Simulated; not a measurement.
**Single-point calculation, with input and output: Sn₁₂SO₂₃ (charge +1) (part 1 of 2)**

- system: Sn₁₂SO₂₃ (defect cell, 36 atoms in the cell, total charge +1)
- method: DFT PBE, scalar-relativistic, plane waves, PAW, spin-polarised

The structure derives from a Materials Project entry. Figures and captions count atoms from 1; the log counts them from 0 in places.

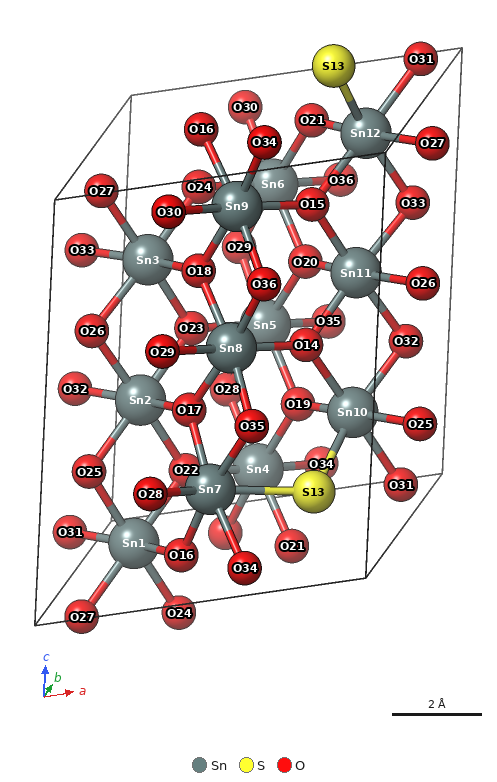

The structure as given in the input (ball-and-stick view of the cell of the calculation, seen slightly off an axis; bonded neighbours outside the cell are drawn too; atoms are numbered from 1 in the order of the input). An atom can appear more than once, as a periodic image.

## Input
```yaml
crystal:
  lattice:
    - [-5.37331, 5.37331, 1.616233]
    - [-5.37331, -5.37331, 1.616233]
    - [0.0, 0.0, 9.697398]
  atoms:
    - { symbol: Sn, position: [0.1824773895, 0.4920112781, 0.0521112675] }
    - { symbol: Sn, position: [0.1830369185, 0.4888092295, 0.3894417791] }
    - { symbol: Sn, position: [0.1865424269, 0.4846718734, 0.7197920923] }
    - { symbol: Sn, position: [0.4790573406, 0.8162336957, 0.1142369787] }
    - { symbol: Sn, position: [0.4812119766, 0.8143856863, 0.4530864116] }
    - { symbol: Sn, position: [0.4822805872, 0.8199937351, 0.7818279567] }
    - { symbol: Sn, position: [0.4767311813, 0.1721902429, 0.2248553953], spin: 0.2 }
    - { symbol: Sn, position: [0.5184049473, 0.183140745, 0.5496403662] }
    - { symbol: Sn, position: [0.5151222507, 0.1843962327, 0.8820203258] }
    - { symbol: Sn, position: [0.8212391984, 0.5305202965, 0.2789447372], spin: 0.2 }
    - { symbol: Sn, position: [0.8148562443, 0.5158007093, 0.6115238006] }
    - { symbol: Sn, position: [0.8222735332, 0.5291946937, 0.9349104372], spin: 0.2 }
    - { symbol: S, position: [0.7633033284, 0.3042150826, 0.1548685673], spin: 0.2 }
    - { symbol: O, position: [0.701072299, 0.3853654044, 0.4866437636] }
    - { symbol: O, position: [0.7000666186, 0.3839970157, 0.8170311581] }
    - { symbol: O, position: [0.3708302043, 0.297289196, 0.0513671526] }
    - { symbol: O, position: [0.3741119868, 0.2976697349, 0.3920982949] }
    - { symbol: O, position: [0.3829521479, 0.2984520475, 0.717810934] }
    - { symbol: O, position: [0.6155272873, 0.7050333595, 0.278651647] }
    - { symbol: O, position: [0.61821284, 0.7026021345, 0.6137616642] }
    - { symbol: O, position: [0.6173379256, 0.7031736039, 0.9453705747] }
    - { symbol: O, position: [0.3030537029, 0.6169090806, 0.1794835728] }
    - { symbol: O, position: [0.2996208482, 0.6177200068, 0.5137621883] }
    - { symbol: O, position: [0.3010747133, 0.6209890074, 0.8445137125] }
    - { symbol: O, position: [0.0615418061, 0.3737328359, 0.2635055329] }
    - { symbol: O, position: [0.0516394612, 0.367845609, 0.596261517] }
    - { symbol: O, position: [0.0597373196, 0.3726733609, 0.9231394835] }
    - { symbol: O, position: [0.3470738235, 0.9359271319, 0.2863482927] }
    - { symbol: O, position: [0.3607479846, 0.9481807134, 0.6165777333] }
    - { symbol: O, position: [0.3595239137, 0.9481616121, 0.9450667333] }
    - { symbol: O, position: [0.9523889148, 0.6478557806, 0.0658916529] }
    - { symbol: O, position: [0.9483124333, 0.6435026547, 0.4043721709] }
    - { symbol: O, position: [0.9497685725, 0.641905817, 0.7300275659] }
    - { symbol: O, position: [0.6197979177, 0.0470376234, 0.0544358404] }
    - { symbol: O, position: [0.6218805312, 0.0458447095, 0.3882220977] }
    - { symbol: O, position: [0.6370970264, 0.0531092271, 0.7181757995] }
magnetization:
  spin_polarized: true
total_charge: 1
basis:
  ecutwfc: 420
  fft_grid_basis: typed
kpoints:
  mp_grid: { grid: [2, 2, 1] }
hamiltonian:
  xc: pbe
  pseudopotentials: { kind: paw }
scf:
  occupations: { method: gaussian, width: 0.05 }
output:
  forces: true
  stress: false
  eigenvalues: true
  bader: true
  write_density: true
  volumetric_format: npy
  populations: true
```

Hardware: 4 threads of AMD EPYC (Zen 5), 32 GiB of memory available, shared host.

Launch command:
```bash
dft run input.yaml --threads 4 --pin off --max-ram 10240MiB --backend cpu --events-out ev --progress --plain --runs-dir out
```

## Output
```
Engine: dft, x86_64-unknown-linux-gnu
Pseudopotentials: kind: paw
Pseudopotential: Sn, paw, valence charge 14, recommended cutoff 420 eV (normal), Sn.paw
Pseudopotential: S, paw, valence charge 6, recommended cutoff 420 eV (normal), S.paw
Pseudopotential: O, paw, valence charge 6, recommended cutoff 420 eV (normal), O.paw
Functional definition: PBE
  parameter kappa = 0.804
  parameter beta = 0.06672455060314922
  exchange = pbe_x(kappa = kappa, mu = beta*pi^2/3)
  correlation = pbe_c(beta = beta)
Crystal: 36 atoms, lattice volume = 559.975 Å³
Basis set: ecut = 420 eV, 10947 PW (Γ), exchange–correlation on 108×108×144 points (8 copies of the dense FFT grid, shifted against one another)
Bands: 192, of which v1, the nominal top of the filled ones, is band 156 counted from 1 (155 counted from 0)
Symmetry: 1 space group operations
Space group: P1 (ITA 1), of the structure as read, at distance tolerance 8.2e-5 Å
Magnetic group: BNS 1.1 (UNI 1), of the structure as read, at distance tolerance 8.2e-5 Å
k-points: 4
Non-local potential: Sn, projectors of the file, l = 0: 2, l = 1: 2, l = 2: 2, l = 3: 2
Non-local potential: S, projectors of the file, l = 0: 2, l = 1: 2, l = 2: 2
Non-local potential: O, projectors of the file, l = 0: 2, l = 1: 2, l = 2: 1
PAW form: soft (Blöchl's): semilocal exchange-correlation on the pseudo side does not see the compensation charge
PAW one-centre angular grid: Sn, 590 points (default); XC on 64 Gauss nodes
PAW one-centre angular grid: S, 110 points (default); XC on 64 Gauss nodes
PAW one-centre angular grid: O, 110 points (default); XC on 64 Gauss nodes
Initial density: superposition of atomic densities (chi_scale 0.1, normalization cell, long waves kept (reshape's long-wave potential 0.33 eV rms))
Starting moments: Σ|m| = 0.8 μB on 4 of 36 sites
Initial wavefunctions: pseudopotential atomic-orbital guess
Functional: x = pbe(κ = 0.804, μ = 0.2195149727645171), c = pbe(β = 0.06672455060314922)
SCF iter   1: F=—  HF=-86252.176476 eV  |F-HF|=—  |Δ(HF+E_count)|=         —  Δρ=3.94e-2 (↑3.77e-2 ↓3.94e-2)  dr2=2.61e1  dr2_m=1.22e-1  M=0.736 μB ∫|m|=0.742 μB  β_m=0.30  ethr=3.10e-3  ⟨swp⟩=5.2  Hψ=5792  notcnv=0  defer=149
preconditioner: auto → none  [metal: Δε(μ)=0.043 eV  Ē_g=19.426 eV  σ=0.050 eV  W_gap=0.46  n_scr=140 (ndim 8)  ℏωp=27.7 eV  f_vac=0.174  D(μ)=10.96/eV (n_scr^D=62)  sad-step TF]
SCF iter   2: F=—  HF=-86248.135615 eV  |F-HF|=—  |Δ(HF+E_count)|=    4.04e0  Δρ=2.67e-2 (↑2.55e-2 ↓2.67e-2)  dr2=1.19e1  dr2_m=5.85e-2  M=0.678 μB ∫|m|=0.689 μB  β_m=0.30  ethr=3.10e-3  ⟨swp⟩=3.0  Hψ=2336  notcnv=0  defer=250
SCF iter   3: F=—  HF=-86245.171355 eV  |F-HF|=—  |Δ(HF+E_count)|=    2.96e0  Δρ=1.28e-2 (↑9.95e-3 ↓1.28e-2)  dr2=3.92e0  dr2_m=7.08e-2  M=0.990 μB ∫|m|=1.002 μB  β_m=0.30  ethr=3.10e-3  ⟨swp⟩=3.1  Hψ=2820  notcnv=0  defer=246
SCF iter   4: F=—  HF=-86244.586490 eV  |F-HF|=—  |Δ(HF+E_count)|=   5.85e-1  Δρ=8.78e-3 (↑5.63e-3 ↓8.78e-3)  dr2=8.45e-1  dr2_m=5.26e-2  M=0.763 μB ∫|m|=0.788 μB  β_m=0.30  ethr=1.26e-3  ⟨swp⟩=2.2  Hψ=1858  notcnv=0  defer=250
SCF iter   5: F=—  HF=-86244.567844 eV  |F-HF|=—  |Δ(HF+E_count)|=   1.86e-2  Δρ=5.73e-3 (↑3.93e-3 ↓5.73e-3)  dr2=4.83e-1  dr2_m=1.81e-2  M=0.803 μB ∫|m|=0.829 μB  β_m=0.30  ethr=2.72e-4  ⟨swp⟩=2.2  Hψ=1809  notcnv=0  defer=254
SCF iter   6: F=—  HF=-86244.560146 eV  |F-HF|=—  |Δ(HF+E_count)|=   7.70e-3  Δρ=5.06e-3 (↑2.29e-3 ↓5.06e-3)  dr2=1.99e-1  dr2_m=3.63e-2  M=0.973 μB ∫|m|=1.005 μB  β_m=0.30  ethr=1.55e-4  ⟨swp⟩=2.2  Hψ=1759  notcnv=0  defer=254
SCF iter   7: F=—  HF=-86244.568234 eV  |F-HF|=—  |Δ(HF+E_count)|=   8.09e-3  Δρ=2.94e-3 (↑1.58e-3 ↓2.94e-3)  dr2=7.01e-2  dr2_m=1.46e-2  M=0.985 μB ∫|m|=1.026 μB  β_m=0.30  ethr=6.39e-5  ⟨swp⟩=2.0  Hψ=1814  notcnv=0  defer=254
SCF iter   8: F=—  HF=-86244.578712 eV  |F-HF|=—  |Δ(HF+E_count)|=   1.05e-2  Δρ=3.11e-3 (↑1.23e-3 ↓3.11e-3)  dr2=9.31e-2  dr2_m=1.40e-2  M=0.988 μB ∫|m|=1.040 μB  β_m=0.30  ethr=2.25e-5  ⟨swp⟩=2.0  Hψ=1838  notcnv=0  defer=254
Mixer restart at iter 8: flushing history
spin-set hold released at iteration 8 (site moments contracting): the magnetisation degrees of freedom join the quasi-Newton model from the next iteration; the mixer history was flushed
SCF iter   9: F=—  HF=-86244.623360 eV  |F-HF|=—  |Δ(HF+E_count)|=   4.46e-2  Δρ=7.86e-3 (↑1.62e-3 ↓7.86e-3)  dr2=6.64e-1  dr2_m=6.24e-2  M=0.988 μB ∫|m|=1.060 μB  β_m=0.15  ethr=2.25e-5  ⟨swp⟩=2.4  Hψ=2066  notcnv=0  defer=254  recentre
SCF iter  10: F=—  HF=-86244.574785 eV  |F-HF|=—  |Δ(HF+E_count)|=   4.86e-2  Δρ=1.17e-3 (↑9.60e-4 ↓1.17e-3)  dr2=1.19e-2  dr2_m=3.69e-3  M=0.989 μB ∫|m|=1.046 μB  β_m=0.21  ethr=2.25e-5  ⟨swp⟩=2.0  Hψ=2145  notcnv=0  defer=254
SCF iter  11: F=—  HF=-86244.575994 eV  |F-HF|=—  |Δ(HF+E_count)|=   1.21e-3  Δρ=1.35e-3 (↑6.34e-4 ↓1.35e-3)  dr2=8.64e-3  dr2_m=4.08e-3  M=0.995 μB ∫|m|=1.059 μB  β_m=0.08  ethr=3.84e-6  ⟨swp⟩=2.0  Hψ=1751  notcnv=0  defer=254
SCF iter  12: F=—  HF=-86244.576870 eV  |F-HF|=—  |Δ(HF+E_count)|=   8.76e-4  Δρ=8.40e-4 (↑4.69e-4 ↓8.40e-4)  dr2=2.62e-3  dr2_m=1.86e-3  M=0.995 μB ∫|m|=1.066 μB  β_m=0.15  ethr=2.78e-6  ⟨swp⟩=1.5  Hψ=1499  notcnv=0  defer=254
SCF iter  13: F=—  HF=-86244.578214 eV  |F-HF|=—  |Δ(HF+E_count)|=   1.34e-3  Δρ=6.21e-4 (↑1.71e-4 ↓6.21e-4)  dr2=2.87e-3  dr2_m=6.15e-4  M=0.997 μB ∫|m|=1.083 μB  β_m=0.20  ethr=8.44e-7  ⟨swp⟩=2.0  Hψ=1864  notcnv=0  defer=254
SCF iter  14: F=—  HF=-86244.578071 eV  |F-HF|=—  |Δ(HF+E_count)|=   1.42e-4  Δρ=1.48e-4 (↑1.31e-4 ↓1.48e-4)  dr2=2.54e-4  dr2_m=5.31e-5  M=0.996 μB ∫|m|=1.089 μB  β_m=0.26  ethr=8.44e-7  ⟨swp⟩=2.0  Hψ=1869  notcnv=0  defer=254
SCF iter  15: F=—  HF=-86244.578075 eV  |F-HF|=—  |Δ(HF+E_count)|=   3.38e-6  Δρ=1.33e-4 (↑7.97e-5 ↓1.33e-4)  dr2=6.20e-5  dr2_m=4.52e-5  M=0.996 μB ∫|m|=1.090 μB  β_m=0.33  ethr=8.16e-8  ⟨swp⟩=2.0  Hψ=1842  notcnv=0  defer=254
SCF iter  16: F=—  HF=-86244.578645 eV  |F-HF|=—  |Δ(HF+E_count)|=   5.70e-4  Δρ=9.00e-5 (↑4.17e-5 ↓9.00e-5)  dr2=5.28e-5  dr2_m=1.61e-5  M=0.996 μB ∫|m|=1.091 μB  β_m=0.30  ethr=1.99e-8  ⟨swp⟩=2.0  Hψ=2123  notcnv=0  defer=254
SCF iter  17: F=—  HF=-86244.578649 eV  |F-HF|=—  |Δ(HF+E_count)|=   4.08e-6  Δρ=3.48e-5 (↑2.18e-5 ↓3.48e-5)  dr2=5.03e-6  dr2_m=3.29e-6  M=0.996 μB ∫|m|=1.092 μB  β_m=0.35  ethr=1.70e-8  ⟨swp⟩=2.0  Hψ=1905  notcnv=0  defer=254
SCF iter  18: F=—  HF=-86244.578651 eV  |F-HF|=—  |Δ(HF+E_count)|=   2.11e-6  Δρ=3.35e-5 (↑1.08e-5 ↓3.35e-5)  dr2=6.30e-6  dr2_m=1.99e-6  M=0.996 μB ∫|m|=1.092 μB  β_m=0.33  ethr=1.62e-9  ⟨swp⟩=2.2  Hψ=1977  notcnv=0  defer=254
SCF iter  19: F=—  HF=-86244.578652 eV  |F-HF|=—  |Δ(HF+E_count)|=   7.20e-7  Δρ=2.48e-5 (↑1.19e-5 ↓2.48e-5)  dr2=7.63e-6  dr2_m=7.72e-7  M=0.995 μB ∫|m|=1.092 μB  β_m=0.26  ethr=1.62e-9  ⟨swp⟩=2.1  Hψ=1952  notcnv=0  defer=254
SCF iter  20: F=—  HF=-86244.578651 eV  |F-HF|=—  |Δ(HF+E_count)|=   5.06e-7  Δρ=7.88e-6 (↑6.93e-6 ↓7.88e-6)  dr2=2.57e-7  dr2_m=2.14e-7  M=0.995 μB ∫|m|=1.092 μB  β_m=0.32  ethr=1.62e-9  ⟨swp⟩=2.0  Hψ=1586  notcnv=0  defer=254
SCF iter  21: F=—  HF=-86244.578652 eV  |F-HF|=—  |Δ(HF+E_count)|=   7.89e-8  Δρ=9.26e-6 (↑4.10e-6 ↓9.26e-6)  dr2=3.94e-7  dr2_m=1.91e-7  M=0.995 μB ∫|m|=1.092 μB  β_m=0.32  ethr=3.22e-11  ⟨swp⟩=17.5  Hψ=8781  notcnv=0
SCF iter  22: F=—  HF=-86244.578652 eV  |F-HF|=—  |Δ(HF+E_count)|=   3.25e-8  Δρ=3.84e-6 (↑3.36e-6 ↓3.84e-6)  dr2=8.55e-8  dr2_m=4.91e-8  M=0.995 μB ∫|m|=1.092 μB  β_m=0.36  ethr=3.22e-11  ⟨swp⟩=2.0  Hψ=4668  notcnv=0
SCF iter  23: F=—  HF=-86244.578652 eV  |F-HF|=—  |Δ(HF+E_count)|=   3.37e-8  Δρ=3.77e-6 (↑2.00e-6 ↓3.77e-6)  dr2=1.29e-7  dr2_m=2.46e-8  M=0.995 μB ∫|m|=1.092 μB  β_m=0.29  ethr=2.75e-11  ⟨swp⟩=4.0  Hψ=3722  notcnv=0
SCF iter  24: F=—  HF=-86244.578652 eV  |F-HF|=—  |Δ(HF+E_count)|=   5.20e-9  Δρ=1.36e-6 (↑8.26e-7 ↓1.36e-6)  dr2=7.32e-9  dr2_m=4.69e-9  M=0.995 μB ∫|m|=1.092 μB  β_m=0.37  ethr=2.75e-11  ⟨swp⟩=2.0  Hψ=3671  notcnv=0
SCF iter  25: F=—  HF=-86244.578652 eV  |F-HF|=—  |Δ(HF+E_count)|=   1.69e-9  Δρ=7.18e-7 (↑5.25e-7 ↓7.18e-7)  dr2=5.08e-9  dr2_m=1.05e-9  M=0.995 μB ∫|m|=1.092 μB  β_m=0.35  ethr=2.35e-12  ⟨swp⟩=3.0  Hψ=3335  notcnv=0
SCF iter  26: F=—  HF=-86244.578652 eV  |F-HF|=—  |Δ(HF+E_count)|=  2.18e-10  Δρ=5.92e-7 (↑2.62e-7 ↓5.92e-7)  dr2=1.96e-9  dr2_m=6.19e-10  M=0.995 μB ∫|m|=1.092 μB  β_m=0.36  ethr=1.63e-12  ⟨swp⟩=2.0  Hψ=2746  notcnv=0
SCF iter  27: F=-86244.578652 eV  HF=-86244.578652 eV  |F-HF|=4.80e-10  |Δ(HF+E_count)|=    0.00e0  Δρ=3.63e-7 (↑1.53e-7 ↓3.63e-7)  dr2=7.72e-10  dr2_m=2.35e-10  M=0.995 μB ∫|m|=1.092 μB  ethr=1.00e-12  ⟨swp⟩=2.0  Hψ=2481  notcnv=0
SCF 1 converged in 27 iterations: F = -86244.578652 eV  dr2 = 7.72e-10
  greatest PAW one-centre occupation: 0.996 electrons in one spin orbital (limit 2), on the Sn atom at site 1 (counted from 0), in its partial waves of l = 2
```

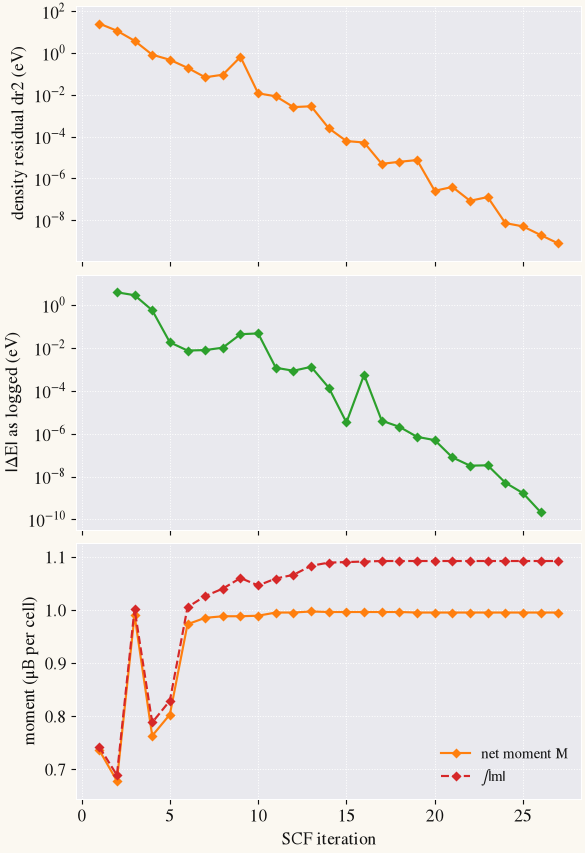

Convergence of the self-consistent field: density residual dr2, size of the energy change and magnetic moment against the SCF iteration. The residual comes down, with one marked jump up, by a factor of about 7, at step 9. The net moment goes from 0.7 to 1.0 μB per cell.

```
SCF converged after 27 iterations
Magnetization: 0.9954 μB (155.9977 up, 155.0023 down)
Absolute magnetization: 1.0922 μB (∫|ρ↑−ρ↓|, with the PAW one-centre terms)
Spin contamination: 0.0023 ħ² per cell (⟨S²⟩ above its minimum at these occupations)
Per-site moments (μB) at R_I (Å): [(-0.0004667241988479795, 0.8492298940188588), (8.583734787313949e-5, 0.8442282245420837), (-1.7859239384627927e-5, 0.8421641541844122), (0.0003480054171438736, 0.8335853632722383), (0.00048370450605345576, 0.839121523109026), (-0.00017211826631897593, 0.843660465673241), (-0.00012909141474527408, 0.8447806700614567), (-0.0003408042398793052, 0.8542224832931515), (-0.00034725599016392354, 0.8529670463422836), (0.0010524731708841592, 0.8458827476457609), (-0.00023513878981241986, 0.8501850490448075), (0.001858622767863228, 0.842925326306565), (0.17185242302232823, 0.9890328421008836), (0.012821579222595839, 0.8542224832931515), (0.01601828747481388, 0.8529670463422836), (0.010637090168534175, 0.8492298940188588), (0.0073783311989826786, 0.8472410185379355), (0.020284902594354243, 0.848396152885078), (0.012226469109603797, 0.8458827476457609), (0.008300111837999263, 0.8501850490448075), (0.016579115019044126, 0.842925326306565), (0.006478620243238131, 0.8335853632722383), (0.006902382174114513, 0.839121523109026), (0.0174825822490068, 0.843660465673241), (0.03089019634823479, 0.8442282245420837), (0.009377934541181453, 0.864744828847448), (0.03955598856266002, 0.8421641541844122), (0.011349936971745044, 0.8447806700614567), (0.06893328689924744, 0.8588924059159322), (0.06429043270655149, 0.8605715991972787), (0.09455974364910451, 0.871119836586941), (0.020338941978029247, 0.8497252852224773), (0.029150276081867092, 0.848161564747136), (0.08251226335195794, 0.8474167833781617), (0.10802274902287426, 0.849087010168092), (0.005315743081775102, 0.8654057668370221)]
Free energy (F): -86244.578652 eV
Harris-Foulkes:  -86244.578652 eV  (|F-HF|=4.80e-10)
Internal energy: -86244.561728 eV  (E = F + TS)
E sigma→0 (E₀):  -86244.570190 eV
Entropy (-TS):   -0.016923 eV (-0.470 meV/atom)
Fermi energy:    5.477551 eV
--- Per-component energies (eV) ---
  E_band       = -1848.115693
  E_kinetic    = 6392.472449
  E_local      = -30527.513193  (includes V_loc(G=0)·N_el)
  E_nonlocal   = 781.082995
  E_hartree    = 15076.688198
  E_xc         = -6339.924918
  E_vxc        = -3358.497078  (∫ρ·V_xc dr)
  E_paw        = -54000.978522  (= ΣΔE_a)
  E_vpaw       = -5289.093419  (= ΣTr[D̂ρ^β])
  E_aug_tail   = 0.055808  (compensation charges beyond the density's cutoff)
  E_ewald      = -17626.444547
  E_smearing   = -0.016923  (= −TS)
  E_closure    = 0.000000  (closes the sum)
  E_deformation_potential = 13.925829  (in the stress; not in F)
  Σ components = -86244.578652   (vs F -86244.578652, Δ=0.00e0)
```

Run time: the run behind this (36 atoms in its input) took 73 s of wall time on 4 threads of AMD EPYC 9R45 (Zen 5). The machine was shared, and the program was a development build.
